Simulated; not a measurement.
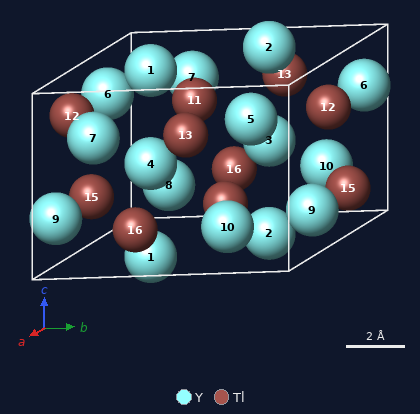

**Figure 1.** The structure (spheres-only view of the cell of the calculation, seen slightly off an axis; atoms are numbered from 1 in the order of the input).

# Y₅Tl₃: field-gradient calculation

Y₅Tl₃ (P6₃/mcm, 16 atoms in the cell), computed with DFT, PBE, plane waves, PAW, no spin polarisation.

The structure derives from a Materials Project entry. Figures and captions count atoms from 1; the log counts them from 0 in places.

**Output**
```
Y, Tl: output.efg is read without spin–orbit coupling, which moves field gradients at and beside such atoms by some per cent and up to a factor of two; PAW files take it under magnetization.noncollinear and magnetization.spin_orbit
Engine: dft, aarch64-unknown-linux-gnu
Pseudopotentials: kind: paw
Pseudopotential: Y, paw, valence charge 11, recommended cutoff 420 eV (normal), Y.paw
Pseudopotential: Tl, paw, valence charge 13, recommended cutoff 420 eV (normal), Tl.paw
Functional definition: PBE
  parameter kappa = 0.804
  parameter beta = 0.06672455060314922
  exchange = pbe_x(kappa = kappa, mu = beta*pi^2/3)
  correlation = pbe_c(beta = beta)
Crystal: 16 atoms, lattice volume = 469.697 Å³
Basis set: ecut = 420 eV, 9155 PW (Γ), exchange–correlation on 128×128×90 points (8 copies of the dense FFT grid, shifted against one another)
Bands: 113, of which v1, the nominal top of the filled ones, is band 94 counted from 1 (93 counted from 0)
Symmetry: 24 space group operations
Space group: P63/mcm (ITA 193), of the structure as read, at distance tolerance 7.8e-5 Å
k-points: 15 of 125
Non-local potential: Y, projectors of the file, l = 0: 3, l = 1: 2, l = 2: 2, l = 3: 1
Non-local potential: Tl, projectors of the file, l = 0: 2, l = 1: 2, l = 2: 2, l = 3: 1
PAW form: soft (Blöchl's): semilocal exchange-correlation on the pseudo side does not see the compensation charge
PAW one-centre angular grid: Y, 590 points (default); XC on 64 Gauss nodes
PAW one-centre angular grid: Tl, 590 points (default); XC on 64 Gauss nodes
Initial density: superposition of atomic densities (neutral atoms: chi_scale 0, normalization atom), corrected by the library's trained network
Initial wavefunctions: pseudopotential atomic-orbital guess
Functional: x = pbe(κ = 0.804, μ = 0.2195149727645171), c = pbe(β = 0.06672455060314922)
SCF iter   1: F=—  HF=-107157.402622 eV  |F-HF|=—  |Δ(HF+E_count)|=         —  Δρ=2.79e-3  dr2=8.65e-2  ethr=1.77e-3  ⟨swp⟩=5.4  Hψ=6235  notcnv=0  defer=8
preconditioner: auto → Kerker (q_TF=auto, 2.342 Å⁻¹)  [metal: Δε(μ)=0.022 eV  Ē_g=8.585 eV  σ=0.050 eV  W_gap=0.11  n_scr=118 (ndim 8)  ℏωp=17.8 eV  f_vac=0.000  D(μ)=19.68/eV (n_scr^D=148)]
SCF iter   2: F=—  HF=-107157.402128 eV  |F-HF|=—  |Δ(HF+E_count)|=   4.95e-4  Δρ=1.75e-3  dr2=3.27e-2  ethr=4.60e-5  ⟨swp⟩=1.5  Hψ=2009  notcnv=0  defer=22
SCF iter   3: F=—  HF=-107157.399693 eV  |F-HF|=—  |Δ(HF+E_count)|=   2.43e-3  Δρ=2.79e-4  dr2=5.76e-4  ethr=1.74e-5  ⟨swp⟩=2.0  Hψ=1912  notcnv=0  defer=22
SCF iter   4: F=—  HF=-107157.399698 eV  |F-HF|=—  |Δ(HF+E_count)|=   4.44e-6  Δρ=8.16e-5  dr2=4.77e-5  ethr=3.06e-7  ⟨swp⟩=2.4  Hψ=2447  notcnv=0  defer=22
SCF iter   5: F=—  HF=-107157.399980 eV  |F-HF|=—  |Δ(HF+E_count)|=   2.82e-4  Δρ=2.11e-5  dr2=4.20e-6  ethr=2.54e-8  ⟨swp⟩=2.1  Hψ=2233  notcnv=0  defer=22
SCF iter   6: F=—  HF=-107157.399979 eV  |F-HF|=—  |Δ(HF+E_count)|=   3.54e-7  Δρ=6.21e-6  dr2=3.51e-7  ethr=2.23e-9  ⟨swp⟩=2.0  Hψ=2430  notcnv=0  defer=22
SCF iter   7: F=-107157.399979 eV  HF=-107157.399979 eV  |F-HF|=1.37e-8  |Δ(HF+E_count)|=   4.36e-8  Δρ=1.90e-6  dr2=3.16e-8  ethr=5.32e-11  ⟨swp⟩=11.4  Hψ=5835  notcnv=0
SCF 1 converged in 7 iterations: F = -107157.399979 eV  dr2 = 3.16e-8
  greatest PAW one-centre occupation: 0.993 electrons in one spin orbital (limit 2), on the Y atom at site 3 (counted from 0), in its partial waves of l = 0
```

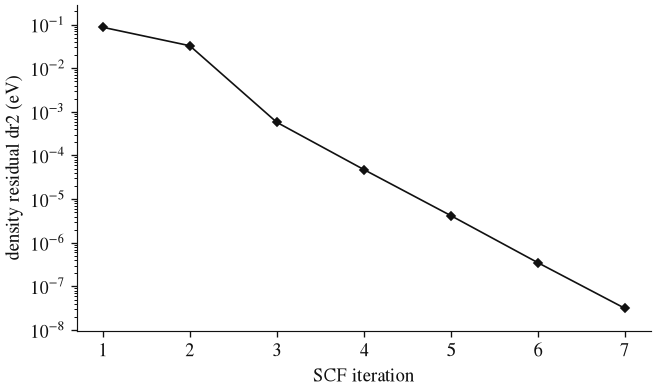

**Figure 2.** Convergence of the self-consistent field: density residual dr2 against the SCF iteration. The residual falls at every step.

```
SCF converged after 7 iterations
Free energy (F): -107157.399979 eV
Harris-Foulkes:  -107157.399979 eV  (|F-HF|=1.37e-8)
Internal energy: -107157.230894 eV  (E = F + TS)
E sigma→0 (E₀):  -107157.315437 eV
Entropy (-TS):   -0.169085 eV (-10.568 meV/atom)
Fermi energy:    10.297742 eV
--- Per-component energies (eV) ---
  E_band       = -1061.862837
  E_kinetic    = 5058.161981
  E_local      = -11673.648456  (includes V_loc(G=0)·N_el)
  E_nonlocal   = 2390.147407
  E_hartree    = 4096.632917
  E_xc         = -3115.983109
  E_vxc        = -2844.165014  (∫ρ·V_xc dr)
  E_paw        = -89248.358636  (= ΣΔE_a)
  E_vpaw       = -2185.628652  (= ΣTr[D̂ρ^β])
  E_aug_tail   = 0.000234  (compensation charges beyond the density's cutoff)
  E_ewald      = -14664.183232
  E_smearing   = -0.169085  (= −TS)
  E_closure    = -0.000000  (closes the sum)
  Σ components = -107157.399979   (vs F -107157.399979, Δ=0.00e0)
--- Forces (eV/Å), atoms counted from 1 ---
  atom   1  Y      0.00000000     0.00000000     0.00000000
  atom   2  Y     -0.00000000    -0.00000000     0.00000000
  atom   3  Y     -0.00000000    -0.00000000     0.00000000
  atom   4  Y      0.00000000     0.00000000     0.00000000
  atom   5  Y      0.03123352     0.05409804     0.00000000
  atom   6  Y     -0.06246704     0.00000000     0.00000000
  atom   7  Y      0.03123352    -0.05409804     0.00000000
  atom   8  Y     -0.03123352    -0.05409804     0.00000000
  atom   9  Y      0.06246704    -0.00000000     0.00000000
  atom  10  Y     -0.03123352     0.05409804     0.00000000
  atom  11  Tl    -0.00317966    -0.00550732     0.00000000
  atom  12  Tl     0.00635931    -0.00000000     0.00000000
  atom  13  Tl    -0.00317966     0.00550732     0.00000000
  atom  14  Tl     0.00317966     0.00550732     0.00000000
  atom  15  Tl    -0.00635931     0.00000000     0.00000000
  atom  16  Tl     0.00317966    -0.00550732     0.00000000
  max |Σ_I F_I| component: 2.99e-17 eV/Å
--- Stress (GPa, compression-positive) ---
        0.755527      -0.000000       0.000000
       -0.000000       0.755527       0.000000
        0.000000       0.000000       0.102340
  P = ⅓ Tr σ = 0.5378 GPa (5.378 kbar)
--- PAW observables at the nuclei: V_zz in 10²¹ V/m², potentials from the cell's mean, atoms counted from 1 ---
  atom   1  Y  V_zz =    -2.879272   η = 0.0000   by run symmetry: allowed
            electrostatic potential = -5716.779238 V   contact ρ = 443898.065600 e/Å³
  atom   2  Y  V_zz =    -2.879272   η = 0.0000   by run symmetry: allowed
            electrostatic potential = -5716.779238 V   contact ρ = 443898.065600 e/Å³
  atom   3  Y  V_zz =    -2.879272   η = 0.0000   by run symmetry: allowed
            electrostatic potential = -5716.779238 V   contact ρ = 443898.065600 e/Å³
  atom   4  Y  V_zz =    -2.879272   η = 0.0000   by run symmetry: allowed
            electrostatic potential = -5716.779238 V   contact ρ = 443898.065600 e/Å³
  atom   5  Y  V_zz =    -5.587698   η = 0.2358   by run symmetry: allowed
            electrostatic potential = -5716.454944 V   contact ρ = 443897.754236 e/Å³
  atom   6  Y  V_zz =    -5.587698   η = 0.2358   by run symmetry: allowed
            electrostatic potential = -5716.454944 V   contact ρ = 443897.754234 e/Å³
  atom   7  Y  V_zz =    -5.587698   η = 0.2358   by run symmetry: allowed
            electrostatic potential = -5716.454944 V   contact ρ = 443897.754236 e/Å³
  atom   8  Y  V_zz =    -5.587698   η = 0.2358   by run symmetry: allowed
            electrostatic potential = -5716.454944 V   contact ρ = 443897.754236 e/Å³
  atom   9  Y  V_zz =    -5.587698   η = 0.2358   by run symmetry: allowed
            electrostatic potential = -5716.454944 V   contact ρ = 443897.754234 e/Å³
  atom  10  Y  V_zz =    -5.587698   η = 0.2358   by run symmetry: allowed
            electrostatic potential = -5716.454944 V   contact ρ = 443897.754236 e/Å³
  atom  11  Tl V_zz =   +34.433162   η = 0.1611   by run symmetry: allowed
            electrostatic potential = -17133.735022 V   contact ρ = 15283416.965451 e/Å³
  atom  12  Tl V_zz =   +34.433162   η = 0.1611   by run symmetry: allowed
            electrostatic potential = -17133.735022 V   contact ρ = 15283416.965611 e/Å³
  atom  13  Tl V_zz =   +34.433162   η = 0.1611   by run symmetry: allowed
            electrostatic potential = -17133.735022 V   contact ρ = 15283416.965451 e/Å³
  atom  14  Tl V_zz =   +34.433162   η = 0.1611   by run symmetry: allowed
            electrostatic potential = -17133.735022 V   contact ρ = 15283416.965451 e/Å³
  atom  15  Tl V_zz =   +34.433162   η = 0.1611   by run symmetry: allowed
            electrostatic potential = -17133.735022 V   contact ρ = 15283416.965611 e/Å³
  atom  16  Tl V_zz =   +34.433162   η = 0.1611   by run symmetry: allowed
            electrostatic potential = -17133.735022 V   contact ρ = 15283416.965451 e/Å³
--- Band table (eV; the first three rows and the last of 15) ---
  k-point 0: bands = ["-32.6074", "-32.5963", "-32.5942", "-32.5942", "-32.5889", "-32.5889", "-32.3897", "-32.3896", "-32.3405", "-32.3405", "-12.6941", "-12.6691", "-12.6591", "-12.6452", "-12.6369", "-12.6369", "-12.6051", "-12.6051", "-12.5989", "-12.5989", "-12.5945", "-12.5476", "-12.5427", "-12.5427", "-12.5330", "-12.5330", "-12.5238", "-12.5238", "-12.5048", "-12.4878", "-12.4008", "-12.4008", "-12.3956", "-12.3956", "-12.3557", "-12.3557", "-12.3531", "-12.3531", "-12.0901", "-12.0875", "-0.7826", "-0.7308", "-0.7172", "-0.7172", "-0.7075", "-0.7075", "-0.7033", "-0.7022", "-0.7022", "-0.6978", "-0.6978", "-0.6945", "-0.6945", "-0.6943", "-0.6943", "-0.6860", "-0.6722", "-0.6720", "-0.6608", "-0.6608", "-0.6425", "-0.6425", "-0.6343", "-0.6335", "-0.6061", "-0.6029", "-0.6029", "-0.5837", "-0.5837", "-0.5662", "2.4867", "3.7661", "3.7661", "4.5009", "4.5009", "4.5647", "7.1076", "7.8479", "8.1290", "8.1290", "8.2838", "8.7842", "8.7842", "9.0987", "9.0987", "9.7471", "9.8210", "9.8210", "10.0405", "10.1540", "10.1540", "10.1634", "10.1932", "10.4816", "10.4816", "10.5535", "10.5535", "10.5602", "10.6965", "11.0214", "11.0758", "11.1317", "11.1317", "11.7918", "11.7918", "11.8907", "11.8907", "12.2741", "12.2878", "12.3153", "12.3153", "13.1576", "13.1576"]
  k-point 1: bands = ["-32.6063", "-32.5973", "-32.5937", "-32.5937", "-32.5894", "-32.5894", "-32.3850", "-32.3850", "-32.3453", "-32.3452", "-12.6780", "-12.6684", "-12.6471", "-12.6471", "-12.6274", "-12.6176", "-12.6176", "-12.6149", "-12.5791", "-12.5791", "-12.5669", "-12.5444", "-12.5431", "-12.5431", "-12.5251", "-12.5251", "-12.5237", "-12.5237", "-12.5169", "-12.4857", "-12.3977", "-12.3977", "-12.3930", "-12.3930", "-12.3605", "-12.3605", "-12.3591", "-12.3591", "-12.1445", "-12.1431", "-0.7707", "-0.7278", "-0.7246", "-0.7184", "-0.7184", "-0.7178", "-0.7178", "-0.7106", "-0.7106", "-0.7072", "-0.7072", "-0.6909", "-0.6909", "-0.6795", "-0.6795", "-0.6795", "-0.6777", "-0.6737", "-0.6737", "-0.6690", "-0.6522", "-0.6522", "-0.6391", "-0.6359", "-0.5994", "-0.5821", "-0.5821", "-0.5701", "-0.5701", "-0.5640", "2.6296", "3.8404", "3.8404", "4.2574", "4.4520", "4.4520", "7.3103", "7.9276", "7.9276", "8.2211", "8.4343", "8.6442", "8.6442", "9.4565", "9.4565", "9.5514", "9.7504", "9.7614", "9.7998", "9.7998", "10.1326", "10.1326", "10.2172", "10.4079", "10.4079", "10.5961", "10.5961", "10.7055", "11.0209", "11.0209", "11.1750", "11.1877", "11.2747", "11.5137", "11.8185", "11.8185", "11.9843", "11.9843", "12.5109", "12.5109", "12.9075", "13.1427", "13.1427"]
  k-point 2: bands = ["-32.6035", "-32.6001", "-32.5923", "-32.5923", "-32.5907", "-32.5907", "-32.3728", "-32.3728", "-32.3576", "-32.3576", "-12.6680", "-12.6672", "-12.6511", "-12.6511", "-12.6390", "-12.6390", "-12.5883", "-12.5521", "-12.5521", "-12.5486", "-12.5425", "-12.5421", "-12.5421", "-12.5374", "-12.5228", "-12.5228", "-12.5201", "-12.5201", "-12.4523", "-12.4347", "-12.3883", "-12.3883", "-12.3848", "-12.3848", "-12.3736", "-12.3736", "-12.3722", "-12.3722", "-12.2853", "-12.2827", "-0.7397", "-0.7377", "-0.7324", "-0.7299", "-0.7299", "-0.7247", "-0.7247", "-0.7157", "-0.7157", "-0.7114", "-0.7114", "-0.7023", "-0.6948", "-0.6948", "-0.6927", "-0.6927", "-0.6789", "-0.6675", "-0.6615", "-0.6615", "-0.6562", "-0.6562", "-0.6429", "-0.6399", "-0.5812", "-0.5667", "-0.5587", "-0.5587", "-0.5554", "-0.5554", "3.0360", "3.6325", "4.0400", "4.0400", "4.2839", "4.2839", "7.8706", "7.9016", "7.9016", "8.2416", "8.2416", "8.6688", "8.8209", "9.0027", "9.3267", "9.6532", "9.8315", "9.8315", "9.8331", "9.8331", "10.1883", "10.1883", "10.2204", "10.2670", "10.2670", "10.4408", "10.7015", "10.7015", "10.8418", "10.8418", "11.5211", "11.5548", "11.5875", "11.6036", "11.9014", "11.9014", "11.9811", "11.9811", "12.9317", "12.9635", "12.9635", "13.3371", "13.3371"]
  k-point 14: bands = ["-32.6032", "-32.5999", "-32.5926", "-32.5924", "-32.5908", "-32.5908", "-32.3728", "-32.3728", "-32.3576", "-32.3576", "-12.6743", "-12.6658", "-12.6369", "-12.6338", "-12.6291", "-12.6275", "-12.5984", "-12.5585", "-12.5568", "-12.5553", "-12.5520", "-12.5507", "-12.5425", "-12.5390", "-12.5330", "-12.5316", "-12.5203", "-12.5197", "-12.4412", "-12.4371", "-12.3921", "-12.3865", "-12.3837", "-12.3812", "-12.3735", "-12.3727", "-12.3709", "-12.3701", "-12.2831", "-12.2827", "-0.7472", "-0.7447", "-0.7368", "-0.7343", "-0.7305", "-0.7281", "-0.7251", "-0.7206", "-0.7132", "-0.7128", "-0.7063", "-0.6993", "-0.6815", "-0.6776", "-0.6774", "-0.6754", "-0.6726", "-0.6704", "-0.6697", "-0.6666", "-0.6638", "-0.6604", "-0.6530", "-0.6502", "-0.5683", "-0.5659", "-0.5643", "-0.5604", "-0.5576", "-0.5569", "3.4926", "3.6239", "3.8417", "4.0035", "4.0403", "4.1273", "7.5052", "7.8577", "7.9946", "8.0671", "8.2502", "8.5109", "9.4357", "9.5173", "9.5693", "9.5963", "9.7624", "9.8466", "9.8929", "9.9381", "10.0222", "10.1502", "10.1906", "10.2109", "10.3223", "10.5480", "10.8721", "11.1607", "11.1778", "11.3606", "11.4142", "11.4420", "11.6488", "11.7544", "11.8162", "11.9279", "11.9801", "12.2271", "12.4603", "12.5718", "12.6307", "12.7931", "12.8870"]
--- Löwdin populations: 16 sites ---
  site symbol       q [e]
     0      Y     10.4348
     1      Y     10.4348
     2      Y     10.4348
     3      Y     10.4348
     4      Y     10.4163
     5      Y     10.4163
     6      Y     10.4163
     7      Y     10.4163
     8      Y     10.4163
     9      Y     10.4163
    10     Tl     13.8772
    11     Tl     13.8772
    12     Tl     13.8772
    13     Tl     13.8772
    14     Tl     13.8772
    15     Tl     13.8772
  spilling = 0.002658 (of n_electrons = 188.000000)
```

**File populations.tsv**
```
# site	symbol	l	j	q
# orbitals = lowdin
# n_electrons = 188.000000
# spilling = 0.002658
0	Y	0_4S	-	1.946845
0	Y	0_5S	-	0.470750
0	Y	1_4P	-	5.972823
0	Y	2_4D	-	2.044386
1	Y	0_4S	-	1.946845
1	Y	0_5S	-	0.470750
1	Y	1_4P	-	5.972823
1	Y	2_4D	-	2.044386
2	Y	0_4S	-	1.946845
2	Y	0_5S	-	0.470750
2	Y	1_4P	-	5.972823
2	Y	2_4D	-	2.044386
3	Y	0_4S	-	1.946845
3	Y	0_5S	-	0.470750
3	Y	1_4P	-	5.972823
3	Y	2_4D	-	2.044386
4	Y	0_4S	-	1.959619
4	Y	0_5S	-	0.563766
4	Y	1_4P	-	5.981748
4	Y	2_4D	-	1.911170
5	Y	0_4S	-	1.959619
5	Y	0_5S	-	0.563766
5	Y	1_4P	-	5.981748
5	Y	2_4D	-	1.911170
6	Y	0_4S	-	1.959619
6	Y	0_5S	-	0.563766
6	Y	1_4P	-	5.981748
6	Y	2_4D	-	1.911170
7	Y	0_4S	-	1.959619
7	Y	0_5S	-	0.563766
7	Y	1_4P	-	5.981748
7	Y	2_4D	-	1.911170
8	Y	0_4S	-	1.959619
8	Y	0_5S	-	0.563766
8	Y	1_4P	-	5.981748
8	Y	2_4D	-	1.911170
9	Y	0_4S	-	1.959619
9	Y	0_5S	-	0.563766
9	Y	1_4P	-	5.981748
9	Y	2_4D	-	1.911170
10	Tl	0_6S	-	1.343897
10	Tl	1_6P	-	2.616908
10	Tl	2_5D	-	9.916407
11	Tl	0_6S	-	1.343897
11	Tl	1_6P	-	2.616908
11	Tl	2_5D	-	9.916407
12	Tl	0_6S	-	1.343897
12	Tl	1_6P	-	2.616908
12	Tl	2_5D	-	9.916407
13	Tl	0_6S	-	1.343897
13	Tl	1_6P	-	2.616908
13	Tl	2_5D	-	9.916407
14	Tl	0_6S	-	1.343897
14	Tl	1_6P	-	2.616908
14	Tl	2_5D	-	9.916407
15	Tl	0_6S	-	1.343897
15	Tl	1_6P	-	2.616908
15	Tl	2_5D	-	9.916407
```

This output came from the following input.

**The input**
```yaml
crystal:
  lattice:
    - [8.9997527947, 0.0, 0.0]
    - [-4.4998763973, 7.794014548, 0.0]
    - [0.0, 0.0, 6.6961658]
  atoms:
    - { symbol: "Y", position: [0.6666666667, 0.3333333333, 0.0] }
    - { symbol: "Y", position: [0.3333333333, 0.6666666667, 0.0] }
    - { symbol: "Y", position: [0.3333333333, 0.6666666667, 0.5] }
    - { symbol: "Y", position: [0.6666666667, 0.3333333333, 0.5] }
    - { symbol: "Y", position: [0.76155115, 0.76155115, 0.75] }
    - { symbol: "Y", position: [0.23844885, 0.0, 0.75] }
    - { symbol: "Y", position: [0.0, 0.23844885, 0.75] }
    - { symbol: "Y", position: [0.23844885, 0.23844885, 0.25] }
    - { symbol: "Y", position: [0.76155115, 0.0, 0.25] }
    - { symbol: "Y", position: [0.0, 0.76155115, 0.25] }
    - { symbol: Tl, position: [0.40153158, 0.40153158, 0.75] }
    - { symbol: Tl, position: [0.59846842, 0.0, 0.75] }
    - { symbol: Tl, position: [0.0, 0.59846842, 0.75] }
    - { symbol: Tl, position: [0.59846842, 0.59846842, 0.25] }
    - { symbol: Tl, position: [0.40153158, 0.0, 0.25] }
    - { symbol: Tl, position: [0.0, 0.40153158, 0.25] }
kpoints:
  mp_grid: { grid: [5, 5, 5] }
scf:
  occupations: { method: fermi_dirac, width: 0.05 }
hamiltonian:
  xc: pbe
  pseudopotentials: { kind: paw }
output:
  forces: true
  stress: true
  populations: true
  efg: { contact_densities: true }
accuracy: low
```

Launched with:
```bash
dft run input.yaml --threads 1 --pin off --max-ram 3072MiB --backend cpu --events-out ev --progress --plain --runs-dir out
```

**Results in brief**

| quantity | value |
| --- | --- |
| outcome | converged |
| space group (tolerance 0.01 Å) | P6₃/mcm (193) |
| electrons treated | 188 |
| free energy | −107157.4000 eV |
| Fermi energy | 10.298 eV |
| pressure | 0.54 GPa |
| field gradient V_zz (10²¹ V/m²) | Y −2.88, Y −2.88, Y −2.88, Y −2.88, Y −5.59, Y −5.59, Y −5.59, Y −5.59 (the first 8 of 16 sites) |
| largest force (length of the vector) | 0.062 eV/Å |
| hardware | 1 thread of Arm Neoverse V2, 24 GiB of memory available, shared host |
| wall time | 58 s |
| peak memory | 1 GiB |

Settings chosen away from the usual ones: accuracy = "low". These settings are looser than, or depart from, a standard set-up, so the numbers are not reference values for this system. Warnings of the run: the field gradients leave out spin–orbit coupling. The input asks for low accuracy. Spin–orbit coupling is left out, which matters for Tl.
